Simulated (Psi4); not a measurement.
# C2H5F (SMILES CCF) at revPBE/aug-cc-pVDZ

What is the energy change on altering one bond length of C2H5F at revPBE/aug-cc-pVDZ? 

The results are computed with Psi4 1.11.

1 further run of the same task is left out (set aside as unsound or not needed).

**Measured values to compare with.**

From NIST CCCBDB, for the gas: dipole moment 1.96 D.

The results are compared with them further down.

### Step 1. The system as given

C2H5F has 8 atoms, charge 0, and is taken as a singlet. As SMILES, `CCF`. Geometry: relaxed at PBE0-D4/def2-TZVP.

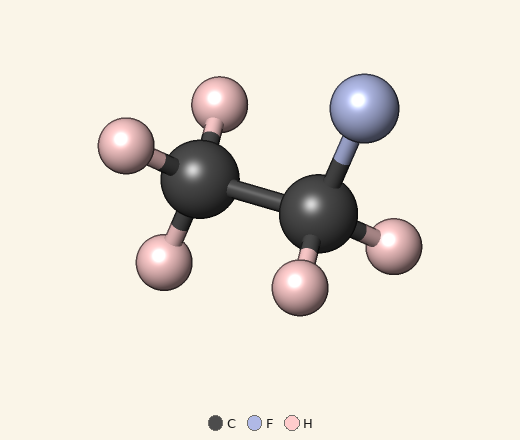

Viewed from a chosen angle; carbon dark grey, fluorine light blue, hydrogen pink.

### Step 2. The energy at revPBE/aug-cc-pVDZ

The input, job.json:

```json
{
  "schema_name": "qcschema_input",
  "schema_version": 1,
  "molecule": {
    "schema_name": "qcschema_molecule",
    "schema_version": 2,
    "symbols": ["C", "C", "F", "H", "H", "H", "H", "H"],
    "geometry": [-0.81579477, 1.07128574, -0.50002153, 0.71507237, -1.13213492, 0.43558187, 3.14318146, -0.35224495, 1.03273533, -2.72857555, 0.44862098, -0.96867361, 0.03514891, 1.88689154, -2.1928382, -0.94542998, 2.53790219, 0.94448512, 0.87683292, -2.61065664, -1.0011769, -0.10639158, -1.95775627, 2.14446121],
    "molecular_charge": 0,
    "molecular_multiplicity": 1,
    "fix_symmetry": "c1",
    "fix_com": true,
    "fix_orientation": true
  },
  "driver": "energy",
  "model": {
    "method": "revpbe",
    "basis": "aug-cc-pVDZ"
  },
  "keywords": {
    "reference": "rks",
    "puream": true,
    "e_convergence": 1e-09,
    "d_convergence": 1e-08,
    "scf_type": "pk",
    "dft_radial_points": 99,
    "dft_spherical_points": 590,
    "scf_properties": ["LOWDIN_CHARGES", "QUADRUPOLE", "WIBERG_LOWDIN_INDICES"]
  }
}
```

Command:

```bash
$ psi4 --qcschema job.json -n 1 --memory 1600MB
```

stdout:

```text
[...]
  Running in c1 symmetry.
[...]
  Nuclear repulsion =   79.415969169576840
[...]
  Multiplicity = 1
[...]
  Nalpha       = 13
  Nbeta        = 13
[...]
    Number of basis functions: 114
[...]
   @RKS iter   1:  -178.62012468302754   -1.43252e-01   7.62803e-03 ADIIS/DIIS
[...]
   @RKS iter  11:  -179.02331930156404   -1.30171e-11   3.60138e-09 DIIS
[...]
    Orbital Energies [Eh]
    ---------------------
    Doubly Occupied:
       1A    -24.276466     2A     -9.977805     3A     -9.906837
       4A     -1.094942     5A     -0.698136     6A     -0.569660
       7A     -0.446102     8A     -0.441500     9A     -0.399445
      10A     -0.349539    11A     -0.346929    12A     -0.287784
      13A     -0.281216
[...]
  @RKS Final Energy:  -179.02331930156404
   => Energetics <=
    Nuclear Repulsion Energy =             79.4159691695768402
    One-Electron Energy =                -402.0732481726605556
    Two-Electron Energy =                 166.7456603099903987
    DFT Exchange-Correlation Energy =     -23.1117006084707235
    Empirical Dispersion Energy =           0.0000000000000000
    VV10 Nonlocal Energy =                  0.0000000000000000
    Total Energy =                       -179.0233193015640438
[...]
 Multipole Moments:
 ------------------------------------------------------------------------------------
     Multipole            Electronic (a.u.)      Nuclear  (a.u.)        Total (a.u.)
 ------------------------------------------------------------------------------------
 L = 1.  Multiply by 2.5417464519 to convert [e a0] to [Debye]
 Dipole X            :        -25.4903394           24.8158835           -0.6744559
 Dipole Y            :          3.1002088           -3.2302978           -0.1300890
 Dipole Z            :         -8.0180521            7.8342376           -0.1838145
 Magnitude           :                                                    0.7110568
 L = 2.  Multiply by 1.3450342976 to convert [e a0^2] to [Debye ang]
 Quadrupole XX       :       -121.8330501          105.0977578          -16.7352923
 Quadrupole XY       :         25.7778144          -25.7035782            0.0742363
[...]
```

The result, in JSON:

```text
{
 "driver": "energy",
 "model": {
  "method": "revpbe",
  "basis": "aug-cc-pVDZ"
 },
 "success": true,
 "return_result": -179.02331930156404,
 "properties": {
  "calcinfo_nbasis": 114,
  "calcinfo_nmo": 114,
  "calcinfo_nalpha": 13,
  "calcinfo_nbeta": 13,
  "calcinfo_natom": 8,
  "nuclear_repulsion_energy": 79.41596916957684,
  "return_energy": -179.02331930156404,
  "scf_one_electron_energy": -402.07324817266056,
  "scf_two_electron_energy": 166.7456603099904,
  "scf_xc_energy": -23.111700608470723,
  "scf_dipole_moment": [-0.6744559434440447, -0.1300890030043398, -0.18381448049579774],
  "scf_total_energy": -179.02331930156404,
  "scf_iterations": 11
 }
}
```

Run time: 39 s. Hardware: 1 thread of AMD EPYC 7R43 (Zen 3), shared host; peak memory 0.69 GiB.

### Step 3. The distorted shape: energy and gradient at revPBE/aug-cc-pVDZ

The input, c2h5f.py:

```python
import psi4

psi4.set_memory(1600000000)
psi4.set_num_threads(1)
psi4.core.set_output_file('c2h5f.out', False)

geom = psi4.geometry("""
0 1
C     -0.656833     0.351117     0.183265
C      0.153267    -0.814883     0.678365
F      1.438167    -0.402183     0.994365
H     -1.669033     0.021617    -0.064735
H      0.018600     0.998500    -1.160400
H     -0.725433     1.127217     0.947665
H      0.238867    -1.597283    -0.081935
H     -0.281433    -1.251783     1.582665
units angstrom
symmetry c1
""")

options = {'basis': 'aug-cc-pVDZ', 'reference': 'rks', 'puream': True, 'e_convergence': 1e-09, 'd_convergence': 1e-08, 'scf_type': 'pk', 'dft_radial_points': 99, 'dft_spherical_points': 590}
psi4.set_options(options)

e, wfn = psi4.gradient("revpbe", return_wfn=True)
print('gradient / Eh bohr^-1')
print(e.np.round(6))
print(f'energy = {wfn.energy():.10f} Eh')
```

Command:

```bash
$ python c2h5f.py
```

c2h5f.out:

```text
[...]
  Running in c1 symmetry.
[...]
  Nuclear repulsion =   77.849467928533969
[...]
  Multiplicity = 1
[...]
  Nalpha       = 13
  Nbeta        = 13
[...]
    Number of basis functions: 114
[...]
   @RKS iter   1:  -178.47107130953617   -1.02468e-01   7.97824e-03 ADIIS/DIIS
[...]
   @RKS iter  12:  -178.95571647807279   -3.83693e-12   4.32961e-09 DIIS
[...]
    Orbital Energies [Eh]
    ---------------------
    Doubly Occupied:
       1A    -24.279680     2A     -9.986082     3A     -9.948390
       4A     -1.098195     5A     -0.697204     6A     -0.563846
       7A     -0.450399     8A     -0.440857     9A     -0.402930
      10A     -0.355613    11A     -0.307377    12A     -0.292610
      13A     -0.273196
[...]
  @RKS Final Energy:  -178.95571647807279
   => Energetics <=
    Nuclear Repulsion Energy =             77.8494679285339686
    One-Electron Energy =                -398.8561487258341458
    Two-Electron Energy =                 165.0296938075324533
    DFT Exchange-Correlation Energy =     -22.9787294883050599
    Empirical Dispersion Energy =           0.0000000000000000
    VV10 Nonlocal Energy =                  0.0000000000000000
    Total Energy =                       -178.9557164780727874
[...]
 Multipole Moments:
 ------------------------------------------------------------------------------------
     Multipole            Electronic (a.u.)      Nuclear  (a.u.)        Total (a.u.)
 ------------------------------------------------------------------------------------
 L = 1.  Multiply by 2.5417464519 to convert [e a0] to [Debye]
 Dipole X            :          4.3686739           -5.0924891           -0.7238152
 Dipole Y            :         -1.0627360            0.8059324           -0.2568036
 Dipole Z            :          2.1745498           -2.1655805            0.0089693
 Magnitude           :                                                    0.7680735
[...]
  -Total Gradient:
     Atom            X                  Y                   Z
    ------   -----------------  -----------------  -----------------
       1       -0.027770148237    -0.023877398846     0.054877847552
       2        0.005291604977    -0.003048977985     0.015203609337
       3       -0.022148831056    -0.004677518298    -0.007367676703
       4        0.006601952638     0.000131782145     0.009736141579
       5        0.035275706654     0.032937586277    -0.069220247778
       6       -0.003457021718    -0.012010994847     0.000103824600
       7       -0.000298921551     0.007709773114     0.006030703890
       8        0.006496628160     0.002825517060    -0.009365032482
[...]
```

On the terminal:

```text
gradient / Eh bohr^-1
[[-0.02777  -0.023877  0.054878]
 [ 0.005292 -0.003049  0.015204]
 [-0.022149 -0.004678 -0.007368]
 [ 0.006602  0.000132  0.009736]
 [ 0.035276  0.032938 -0.06922 ]
 [-0.003457 -0.012011  0.000104]
 [-0.000299  0.00771   0.006031]
 [ 0.006497  0.002826 -0.009365]]
energy = -178.9557164781 Eh
```

Run time: 53 s. Hardware: 1 thread of AMD EPYC 7R43 (Zen 3), shared host; peak memory 0.69 GiB.

### Step 4. Outcome

At revPBE/aug-cc-pVDZ:

```
                                                         quantity          value
                                        first shape: total energy  -179.02332 Eh
                                       first shape: dipole moment         1.81 D
                                         first shape: HOMO energy       -7.65 eV
                                         first shape: LUMO energy       -0.52 eV
                                       first shape: HOMO–LUMO gap        7.14 eV
                                    distorted shape: total energy  -178.95572 Eh
                                   distorted shape: dipole moment         1.95 D
                                     distorted shape: HOMO energy       -7.43 eV
                                     distorted shape: LUMO energy       -1.49 eV
                                   distorted shape: HOMO–LUMO gap        5.94 eV
                        distorted shape: largest force on an atom     4.339 eV/Å
energy change with the C1–H5 bond stretched from 1.092 to 1.637 Å       1.840 eV
```

With the C1–H5 bond stretched from 1.092 to 1.637 Å the energy rises by 1.84 eV (177 kJ/mol). The first shape isn't relaxed at this level, so the change isn't measured from a minimum. The measured dipole moment is 1.96 D (NIST CCCBDB); the computed value is 0.15 D (8 %) too low.
